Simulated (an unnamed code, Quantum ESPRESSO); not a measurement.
# Lattice dynamics of SiC (Moissanite 3C) in two programs, part 3 of 4

Wanted: phonon bands, density of states and zone-centre response of SiC (Moissanite 3C).

Quantum ESPRESSO 7.5; DFT LDA, scalar-relativistic, plane waves, PseudoDojo norm-conserving pseudopotentials.

So far, highest frequency (cm⁻¹): step 7 (interpolated phonon bands) 974. The relaxed cell has a = 4.325 Å (conventional setting).

**11. Sum rules set otherwise (asr no)**

Without the rule the raw error of the acoustic modes shows.

File dynmat.in:

```
 &input
    fildyn='x.dyn1',
    asr='no',
    fileig='dynmat.eig',
    lperm=.true.,
 /
```

On the command line:

```console
> dynmat.x -in dynmat.in > dynmat.out
```

Numbers of over 12 decimals in the logs are rounded to 6 here.

Log:

```text
[banner, memory and clock lines left out]
Program DYNMAT v.7.5

     Reading Dynamical Matrix from file x.dyn1
     ...Force constants read
     ...epsilon and Z* read
     A direction for q was not specified:TO-LO splitting will be absent

     Polarizability (A^3 units)
     multiply by 0.337899 for Clausius-Mossotti correction
         9.462794    0.000000   -0.000000
         0.000000    9.462794    0.000000
        -0.000000    0.000000    9.462794

     IR activities are in (D/A)^2/amu units

# mode   [cm-1]    [THz]      IR
    1      0.59    0.0176    0.0000
    2      0.59    0.0176    0.0000
    3      0.59    0.0176    0.0000
    4    798.33   23.9332   20.3353
    5    798.33   23.9332   20.3353
    6    798.33   23.9332   20.3353

Electronic dielectric permittivity tensor (relative, adimensional)
         6.878386    0.000000   -0.000000
         0.000000    6.878386    0.000000
        -0.000000    0.000000    6.878386

 ... with zone-center polar mode contributions
        10.242505    0.000000    0.000000
         0.000000   10.242505    0.000000
         0.000000    0.000000   10.242505
```

Zone-centre frequencies as printed; negative means imaginary. Modes:

```tsv
mode	frequency (cm⁻¹)
1	0.59
2	0.59
3	0.59
4	798.3
5	798.3
6	798.3
```

Against the first rule no mode moves by more than 0.6 cm⁻¹.

**12. Modes along a direction of q (1 0 0)**

A longitudinal polar mode sets up a macroscopic field that stiffens it; the term hangs on the direction from which q goes to zero.

File dynmat.in:

```
 &input
    fildyn='x.dyn1',
    asr='simple',
    fileig='dynmat.eig',
    q(1)=1.0,
    q(2)=0.0,
    q(3)=0.0,
 /
```

On the command line:

```console
> dynmat.x -in dynmat.in > dynmat.out
```

Log:

```text
[banner, memory and clock lines left out]
Program DYNMAT v.7.5

     Reading Dynamical Matrix from file x.dyn1
     ...Force constants read
     ...epsilon and Z* read

     Polarizability (A^3 units)
     multiply by 0.337899 for Clausius-Mossotti correction
         9.462794    0.000000   -0.000000
         0.000000    9.462794    0.000000
        -0.000000    0.000000    9.462794

     IR activities are in (D/A)^2/amu units

# mode   [cm-1]    [THz]      IR
    1     -0.00   -0.0000    0.0000
    2     -0.00   -0.0000    0.0000
    3      0.00    0.0000    0.0000
    4    798.33   23.9332   20.3309
    5    798.33   23.9332   20.3309
    6    974.15   29.2042   20.3309
```

Read from the output:

```yaml
highest_mode_moved_by_the_lo_to_term: 974.1 cm⁻¹
```

Zone-centre frequencies as printed; negative means imaginary. Modes:

```tsv
mode	frequency (cm⁻¹)
1	0
2	0
3	0
4	798.3
5	798.3
6	974.1
```

The field moves one mode, from 798 to 974 cm⁻¹; the others stay.

**13. The dispersion under another sum rule (asr all)**

The sum rule corrects the force constants themselves, so it can shift branches at any wavevector, low ones most.

File matdyn.in:

```
 &input
    asr='all',
    flfrc='x.fc',
    flfrq='x.freq',
    flvec='x.modes',
    q_in_band_form=.true.,
    q_in_cryst_coord=.true.,
 /
8
  0.0000000   0.0000000   0.0000000   8  ! GAMMA
  0.0000000   0.5000000   0.5000000   8  ! X
 -0.0000000   0.6250000   0.3750000   1  ! U
 -0.3750000   0.3750000  -0.0000000   8  ! K
  0.0000000   0.0000000   0.0000000   8  ! GAMMA
 -0.0000000   0.5000000  -0.0000000   8  ! L
 -0.2500000   0.5000000   0.2500000   8  ! W
  0.0000000   0.5000000   0.5000000   1  ! X
```

On the command line:

```console
> matdyn.x -in matdyn.in > matdyn.out
```

Log:

```text
[banner, memory and clock lines left out]
Program MATDYN v.7.5

 mass for atomic type   1 not given; uses mass from file x.fc
 mass for atomic type   2 not given; uses mass from file x.fc

     WARNING: To use asr = 'all' for infrared-active solids, i.e., solids with nonzero
     Born effective charge, one must set read_lr = .true. in the matdyn.x input. Also,
     the flfrc file must have been constructed with write_lr = .true. in the q2r.x input.
     If the system is infrared inactive and you have nonzero Born effective charge due to
     numerical noise, you can ignore this warning.

 Norm of the difference between old and new effective charges:    1.7284e-16

 Huang before:    1   1   1   2,   residual stress:  -7e-16
 Huang before:    1   1   1   3,   residual stress:  -6.8e-15
 Huang before:    1   1   2   2,   residual stress:   1e-16
 Huang before:    1   1   2   3,   residual stress:   6e-16
 Huang before:    1   1   3   3,   residual stress:   1e-16
 Huang before:    1   2   1   3,   residual stress:  -2.9e-15
 Huang before:    1   2   2   2,   residual stress:   1.07e-14
 Huang before:    1   2   2   3,   residual stress:  -1.9e-15
 Huang before:    1   2   3   3,   residual stress:   1.2e-15
 Huang before:    1   3   2   2,   residual stress:   1.3e-15
 Huang before:    1   3   2   3,   residual stress:   6e-16
 Huang before:    1   3   3   3,   residual stress:   6.8e-15
 Huang before:    2   2   2   3,   residual stress:   5.1e-15
 Huang before:    2   2   3   3,   residual stress:   0.000000
 Huang before:    2   3   3   3,   residual stress:  -1e-16

 Norm of the difference between old and new force-constants:   3.45331e-07

   You are using asr="all", please consider citing C. Lin, S. Ponc\'e and N. Marzari, npj Comput Mater 8, 236 (2022).
```

At the labelled points the branches move by no more than 0.1 cm⁻¹. The log warns that this rule wants the long-range part of the force constants stored apart (write_lr, read_lr) in a polar crystal, which was not done.

**14. A second program**

A second program on the same cell, potentials, cutoff and meshes tests the implementation of the phonon response, not its convergence. Its field response is summed in its own way. Its k mesh is centred on Γ.

This step: DFT LDA, scalar-relativistic, plane waves, PseudoDojo norm-conserving pseudopotentials (unnamed code).

File input.yaml:

```yaml
crystal:
  lattice:
    - [-2.1626207487, 0.0, 2.1626207487]
    - [0.0, 2.1626207487, 2.1626207487]
    - [-2.1626207487, 2.1626207487, 0.0]
  atoms:
    - { symbol: Si, position: [0.0, 0.0, 0.0] }
    - { symbol: C, position: [0.25, 0.25, 0.25] }
kpoints:
  mp_grid: { grid: [12, 12, 12] }
hamiltonian:
  xc: lda
  pseudopotentials: { kind: nc, accuracy: standard }
scf:
  occupations: { method: fixed }
output:
  eigenvalues: true
basis:
  ecutwfc: 1115.667
phonons:
  method: dfpt
  dielectric: true
  rigid_motions: translations
  qmesh: [4, 4, 4]
  temperatures: { t_max: 1000, t_step: 50 }
  qpath:
    path:
      - [[0.0, 0.0, 0.0], [0.0, 0.5, 0.5], [0.0, 0.625, 0.375]]
      - [[-0.375, 0.375, 0.0], [0.0, 0.0, 0.0], [0.0, 0.5, 0.0], [-0.25, 0.5, 0.25], [0.0, 0.5, 0.5]]
    npoints: 12
```

On the command line:

```console
> dft run input.yaml --threads 8 --pin off --max-ram 16384MiB --backend cpu --events-out ev --progress --plain --runs-dir out
```

Log:

```text
Warning: phonons: the dynamical matrix that this run interpolates holds no multipole term above the dipole-dipole one, and a site of this crystal is no centre of inversion, so its interpolated transverse optical and acoustic branches and sound speeds can stay off near Gamma, and the density of states and the thermodynamics with them. What a run solves at a wave vector of phonons.qpoints, Gamma apart, where the deck admits one, is free of this, and under fd what a larger phonons.supercell samples
Engine: dft, x86_64-unknown-linux-gnu
Pseudopotentials: kind: nc
Pseudopotential: Si, nc, valence charge 4, recommended cutoff 435.38218 eV (normal), Si.nc.paw (PseudoDojo's, or run here from an input of PseudoDojo's; its table is named by hamiltonian.pseudopotentials.accuracy)
Pseudopotential: C, nc, valence charge 4, recommended cutoff 1115.666836 eV (normal), C.nc.paw (PseudoDojo's, or run here from an input of PseudoDojo's; its table is named by hamiltonian.pseudopotentials.accuracy)
Functional definition: SPW92
  exchange = slater_x
  correlation = pw_c
Crystal: 2 atoms, lattice volume = 20.229 Å³
Basis set: ecut = 1115.667 eV, 1687 PW (Γ), exchange–correlation on 72×72×72 points (8 copies of the dense FFT grid, shifted against one another)
Bands: 8, of which v1, the nominal top of the filled ones, is band 4 counted from 1 (3 counted from 0)
Symmetry: 24 space group operations
k-points: 280 of 1728 (irreducible under 4 space group operations, time reversal used)
Non-local potential: Si, projectors of the file, l = 0: 2, l = 1: 2, l = 2: 2
Non-local potential: C, projectors of the file, l = 0: 2, l = 1: 2
Initial density: superposition of atomic densities (chi_scale 0.1, normalization cell, long waves kept (reshape's long-wave potential 0.00 eV rms))
Initial wavefunctions: pseudopotential atomic-orbital guess
Functional: x = slater, c = lda
SCF iter   1: F=—  HF=-282.461280 eV  |F-HF|=—  |Δ(HF+E_count)|=         —  Δρ=1.48e-1  dr2=5.29e0  ethr=3.10e-3  ⟨swp⟩=4.6  Hψ=16002  notcnv=0  defer=524
preconditioner: auto → none  [insulator: Δε(μ)=3.441 eV  Ē_g=14.922 eV  n_scr=0 (ndim 8)  ℏωp=23.4 eV  f_vac=0.000  ε∞_Penn≈3.4]
SCF iter   2: F=—  HF=-280.838081 eV  |F-HF|=—  |Δ(HF+E_count)|=    1.62e0  Δρ=5.08e-2  dr2=3.33e-1  ethr=3.10e-3  ⟨swp⟩=3.1  Hψ=7333  notcnv=0  defer=526
SCF iter   3: F=—  HF=-280.743922 eV  |F-HF|=—  |Δ(HF+E_count)|=   9.42e-2  Δρ=1.93e-2  dr2=3.81e-2  ethr=3.10e-3  ⟨swp⟩=2.6  Hψ=4254  notcnv=0  defer=529
SCF iter   4: F=—  HF=-280.734908 eV  |F-HF|=—  |Δ(HF+E_count)|=   9.01e-3  Δρ=1.07e-3  dr2=1.12e-4  ethr=4.76e-4  ⟨swp⟩=2.0  Hψ=2664  notcnv=0  defer=542
SCF iter   5: F=—  HF=-280.734952 eV  |F-HF|=—  |Δ(HF+E_count)|=   4.33e-5  Δρ=1.70e-4  dr2=2.30e-6  ethr=1.40e-6  ⟨swp⟩=2.0  Hψ=3563  notcnv=0  defer=546
SCF iter   6: F=—  HF=-280.734951 eV  |F-HF|=—  |Δ(HF+E_count)|=   1.57e-7  Δρ=2.22e-5  dr2=5.15e-8  ethr=2.87e-8  ⟨swp⟩=2.0  Hψ=3118  notcnv=0  defer=10
SCF iter   7: F=—  HF=-280.734951 eV  |F-HF|=—  |Δ(HF+E_count)|=   3.92e-8  Δρ=2.23e-6  dr2=3.65e-10  ethr=6.44e-10  ⟨swp⟩=1.9  Hψ=3051  notcnv=0
SCF iter   8: F=-280.734951 eV  HF=-280.734951 eV  |F-HF|=1.42e-12  |Δ(HF+E_count)|=  9.84e-11  Δρ=1.43e-7  dr2=2.34e-12  ethr=1.25e-12  ⟨swp⟩=7.3  Hψ=13828  notcnv=0
SCF 1 converged in 8 iterations: F = -280.734951 eV  dr2 = 2.34e-12
NSCF: frozen V_eff on 2 k-points
DFPT response loops at Γ: preconditioner auto → none (the input reference at scf.mixing.eps_inf says where Resta's filter doesn't serve); β = 0.50; Broyden in place of MSR1
── the response to a field inside a basis, on 12×12×12 k-points: an SCF that follows is theirs, and a resumed run solves both again ──
Bands: 5, of which v1, the nominal top of the filled ones, is band 4 counted from 1 (3 counted from 0)
k-points: 182 of 1728 (irreducible under 6 space group operations, time reversal used)
Initial density: handed on by an earlier stage of this run
Initial wavefunctions: pseudopotential atomic-orbital guess (no wavefunctions were taken with the density)
Eigensolver: Dense (182 Hₖ)
SCF iter   1: F=—  HF=-280.734546 eV  |F-HF|=—  |Δ(HF+E_count)|=         —  Δρ=8.05e-5  dr2=1.14e-7  ethr=1.00e-1
preconditioner: auto → none  [insulator: Δε(μ)=1.473 eV  Ē_g=10.740 eV  n_scr=0 (ndim 8)  ℏωp=23.4 eV  f_vac=0.000  ε∞_Penn≈5.7]
SCF iter   2: F=-280.734546 eV  HF=-280.734546 eV  |F-HF|=4.57e-8  |Δ(HF+E_count)|=   1.34e-7  Δρ=4.06e-5  dr2=2.89e-8  ethr=1.43e-9
SCF 1 converged in 2 iterations: F = -280.734546 eV  dr2 = 2.89e-8
DFPT response loops at Γ: mixed as the last ones told, above
NSCF: frozen V_eff on 72 k-points
NSCF: frozen V_eff on 1872 k-points
DFPT response loops at q = (0, 0, 0.25) (fractional): mixed as the last ones told, above
NSCF: frozen V_eff on 952 k-points
DFPT response loops at q = (0, 0, -0.5) (fractional): preconditioner auto → Resta (q_TF=auto, 2.337 Å⁻¹)  ε∞=6.8 (no band partly filled); β = 1.00, the filter's whole step (`scf.mixing.beta` (0.50) is not read by the response loops at its default; to damp them type it under 1.00, their step now; it binds the ground state too); Broyden in place of MSR1
NSCF: frozen V_eff on 1020 k-points
DFPT response loops at q = (0, 0.25, 0.25) (fractional): preconditioner auto → none (the input reference at scf.mixing.eps_inf says where Resta's filter doesn't serve); β = 0.50; Broyden in place of MSR1
NSCF: frozen V_eff on 3456 k-points
DFPT response loops at q = (0, 0.25, -0.5) (fractional): mixed as the last ones told, above
NSCF: frozen V_eff on 1872 k-points
DFPT response loops at q = (0, 0.25, -0.25) (fractional): mixed as the last ones told, above
NSCF: frozen V_eff on 560 k-points
DFPT response loops at q = (0, -0.5, -0.5) (fractional): preconditioner auto → Resta (q_TF=auto, 2.337 Å⁻¹)  ε∞=6.8 (no band partly filled); β = 1.00, the filter's whole step (`scf.mixing.beta` (0.50) is not read by the response loops at its default; to damp them type it under 1.00, their step now; it binds the ground state too); Broyden in place of MSR1
NSCF: frozen V_eff on 1020 k-points
DFPT response loops at q = (0.25, -0.5, -0.25) (fractional): preconditioner auto → none (the input reference at scf.mixing.eps_inf says where Resta's filter doesn't serve); β = 0.50; Broyden in place of MSR1
SCF converged after 8 iterations
Free energy (F): -280.734951 eV
Harris-Foulkes:  -280.734951 eV  (|F-HF|=1.42e-12)
Internal energy: -280.734951 eV  (E = F + TS)
E sigma→0 (E₀):  -280.734951 eV
Fermi energy:    9.537978 eV
--- Per-component energies (eV) ---
  E_band       = 28.883343
  E_kinetic    = 162.542778
  E_local      = -92.266702  (includes V_loc(G=0)·N_el)
  E_nonlocal   = 7.991589
  E_hartree    = 31.218390
  E_xc         = -103.280331
  E_vxc        = -111.821088  (∫ρ·V_xc dr)
  E_ewald      = -286.940675
  E_smearing   = -0.000000  (= −TS)
  E_closure    = -0.000000  (closes the sum)
  Σ components = -280.734951   (vs F -280.734951, Δ=0.00e0)
--- Band table (eV; the first three rows and the last of 280) ---
  k-point 0: bands = ["-5.9647", "9.5380", "9.5380", "9.5380", "16.0929", "16.8977", "16.8977", "16.8977"]
  k-point 1: bands = ["-5.8261", "8.8167", "9.4417", "9.4417", "16.2701", "17.0750", "17.0750", "17.0913"]
  k-point 2: bands = ["-5.4140", "7.1675", "9.2038", "9.2038", "16.0496", "17.4175", "17.4175", "18.0331"]
  k-point 279: bands = ["-0.7563", "1.6405", "6.2953", "6.2953", "10.8484", "13.8202", "23.6141", "23.6141"]
--- Phonons (Γ-DFPT): 2 representative perturbations + reference, on 280 of 1728 k-points (Σ response iterations 6) ---
  k mesh reduced under 4 symmetry operations, with k and −k counted as one. Each operation leaves every solved perturbation unchanged. A smaller set is not considered because the run solves the response to a homogeneous field
  ASR residual: 9.793e-5 → 0.000e0 eV/Å²; symmetrization residual: 3.748e-7 eV/Å²
  ASR residual per site (eV/Å²): 5.68e-6 9.79e-5
  Γ frequencies (cm⁻¹): 0.00 0.00 0.00 798.32 798.32 798.32
  ε∞ (high-frequency dielectric tensor):
        6.868617     0.000000     0.000000
        0.000000     6.868617    -0.000000
        0.000000    -0.000000     6.868617
  ε⁰ (static dielectric tensor: ions relaxed, cell fixed):
       10.231231    -0.000000     0.000000
       -0.000000    10.231231     0.000000
        0.000000     0.000000    10.231231
  ε⁰ − ε∞ (ionic part):
        3.362614    -0.000000     0.000000
       -0.000000     3.362614     0.000000
        0.000000     0.000000     3.362614
  softest optical mode at Γ: 798.32 cm⁻¹; the repairs (sum rule, projections) moved no ω² at Γ by more than (1.51 cm⁻¹)²
  Born effective charges Z* (e; rows j = field, columns β = displacement):
    site 0:
         2.72250   -0.00000    0.00000
        -0.00000    2.72250    0.00000
         0.00000   -0.00000    2.72250
    site 1:
        -2.72250    0.00000   -0.00000
         0.00000   -2.72250   -0.00000
        -0.00000    0.00000   -2.72250
  Z* charge neutrality: 3.221e-5 e pre-enforcement
  solved inside a basis spanned on kpoints, on 12×12×12 k-points, its susceptibility summed on 16×16×16: ε∞ is read to err by 1.8e-2, Z* by 8.5e-3 e (field_mesh: kpoints solves on kpoints); Z* is corrected for what the basis lacks
  optical modes at Γ without the LO–TO term, one row a degenerate level:
      ω (cm⁻¹)  modes    IR ((D/Å)²/amu)
        798.32      3            60.9771
  optical modes at Γ + LO–TO along q̂ = [1.0000, 0.0000, 0.0000]:
      ω (cm⁻¹)  modes    IR ((D/Å)²/amu)
        798.32      2            40.6514
        974.33      1            20.3257
  optical modes at Γ + LO–TO along q̂ = [0.0000, 1.0000, 0.0000]:
      ω (cm⁻¹)  modes    IR ((D/Å)²/amu)
        798.32      2            40.6514
        974.33      1            20.3257
  optical modes at Γ + LO–TO along q̂ = [0.0000, 0.0000, 1.0000]:
      ω (cm⁻¹)  modes    IR ((D/Å)²/amu)
        798.32      2            40.6514
        974.33      1            20.3257
--- Phonons (arbitrary-q DFPT): 8 irreducible q on the 4×4×4 mesh ---
  q = [0.0000, 0.0000, 0.0000] (star 1, of the zone-centre solve; hermiticity 3.80e-8, symmetrization 5.41e-16): -0.00 0.00 0.00 798.32 798.32 798.32
  q = [0.0000, 0.0000, 0.2500] (star 8, 2 solved perturbations on 936 of 1728 k-point pairs; hermiticity 2.79e-8, symmetrization 7.68e-15): 196.89 196.89 406.65 784.81 784.81 926.61
  q = [0.0000, 0.0000, -0.5000] (star 4, 2 solved perturbations on 476 of 1728 k-point pairs; hermiticity 2.71e-8, symmetrization 1.52e-14): 260.53 260.53 615.75 773.12 773.12 841.95
  q = [0.0000, 0.2500, 0.2500] (star 6, 4 solved perturbations in 1608 linear systems a pass and spin channel, the states on 510 of 1728 k-point pairs; hermiticity 1.52e-8, symmetrization 5.30e-15): 276.50 276.50 402.09 783.63 783.63 929.71
  q = [0.0000, 0.2500, -0.5000] (star 24, 4 solved perturbations in 5328 linear systems a pass and spin channel, the states on 1728 of 1728 k-point pairs; hermiticity 2.02e-8, symmetrization 1.38e-14): 328.69 405.73 544.39 769.74 777.59 864.45
  q = [0.0000, 0.2500, -0.2500] (star 12, 4 solved perturbations in 2892 linear systems a pass and spin channel, the states on 936 of 1728 k-point pairs; hermiticity 2.83e-8, symmetrization 1.84e-14): 288.80 399.51 489.27 766.08 788.93 882.26
  q = [0.0000, -0.5000, -0.5000] (star 3, 4 solved perturbations in 886 linear systems a pass and spin channel, the states on 280 of 1728 k-point pairs; hermiticity 1.82e-8, symmetrization 2.25e-15): 366.35 366.35 634.78 769.09 769.09 830.82
  q = [0.2500, -0.5000, -0.2500] (star 6, 4 solved perturbations in 1544 linear systems a pass and spin channel, the states on 510 of 1728 k-point pairs; hermiticity 2.95e-8, symmetrization 4.37e-15): 402.87 464.15 537.96 744.42 780.58 861.35
  sum rule: each row above includes the acoustic sum rule's correction from the zone centre's row sums; it moved no ω² by more than (1.49 cm⁻¹)²
  mesh force constants: q→R imaginary residual 1.21e-18; ASR residual 9.793e-5 → 0.000e0 eV/Å²; symmetrization residual 1.066e-14 eV/Å²
  interpolated dispersion: 75 rows × 6 modes
  density of states and harmonic sums: on the 28×28×28 q-mesh, interpolated from the force constants of a 4×4×4 supercell (with the dipole–dipole term)
  largest difference from the sums on the solved wave vectors: F 6.80e-3 eV, S 1.09e-5 and C_V 3.97e-6 eV/K
  zero-point energy: 0.222787 eV/cell   skipped modes (ω ≤ 0): 3   left out of the sums: 2.28e-5 of the cell's modes: C_V's classical limit lies that fraction below 3 k_B per atom; for a crystal, a wire or a layer, F and S can be off by more, and a phonons.interpolated_qmesh denser along its periods is the remedy for the sampling
```

Wall time 90 s (8 threads); peak memory 2.5 GiB.

Read from the output:

* gap on the k-mesh: 1.310 eV
* sum-rule residual before enforcement: 9.79e-5 eV/Å²
* miss of the charge sum rule: 3.22e-5 e
* estimated error of the dielectric tensor: 0.01828
* estimated error of the Born charges: 0.008521 e
* mean frequency: 599 cm⁻¹
* Debye temperature (second moment): 1192 K
* logarithmic mean frequency: 545.9 cm⁻¹
* mean high-frequency dielectric constant: 6.869
* largest Born charge in size (third of the trace): 2.723 e
* mean static dielectric constant: 10.23
* highest mode moved by the LO-TO term: 974.3 cm⁻¹
* vibrational entropy at 300 K: 8.417 J/(mol atoms K)

Transverse modes. Lines of the infrared spectrum (strongest = 100):

```tsv
position (cm⁻¹)	label	IR intensity ((D/Å)²/amu), degenerate modes summed, relative
798	T2	100
```

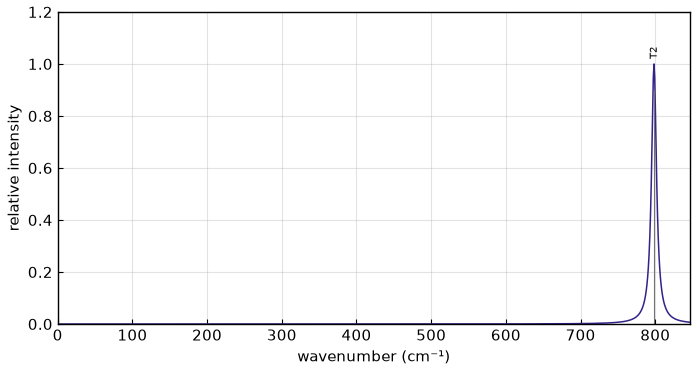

The infrared spectrum, broadened with Lorentzians of width 8 cm⁻¹; bars mark the lines.

**15. Side by side: QE PseudoDojo and the unnamed code, PseudoDojo**

Worked out from the results:

| Quantity | Value |
| --- | --- |
| root-mean-square difference | 0.01 cm⁻¹ |
| largest difference | 0.01 cm⁻¹ |
| root-mean-square difference on the path | 0 cm⁻¹ |
| largest difference on the path | 0.2 cm⁻¹ |

The two runs side by side. Further quantities:

```tsv
quantity	QE PseudoDojo	unnamed code, PseudoDojo
mean ε∞	6.878	6.869
largest Born charge in size (e; the first before, the second after the charge sum rule)	2.724	2.723
```

The interpolated bands of the two lie on top of each other.

At the solved wavevectors the largest difference (acoustic modes at Γ apart) is 0.001 % of the highest mode.

(Part 3 of 4 ends here.)

[Host names and launcher messages were left out of these logs when they were recorded.]

[Logs are printed without paths, hosts, clocks, repeated set-up lines and the standing remarks that a program may print on its own settings, such as how far it seeks lower states.]

[Hosts, paths, dates, database ids (printed as entryN), source tags and the programs' standing remarks are cut or masked in the printed files.]
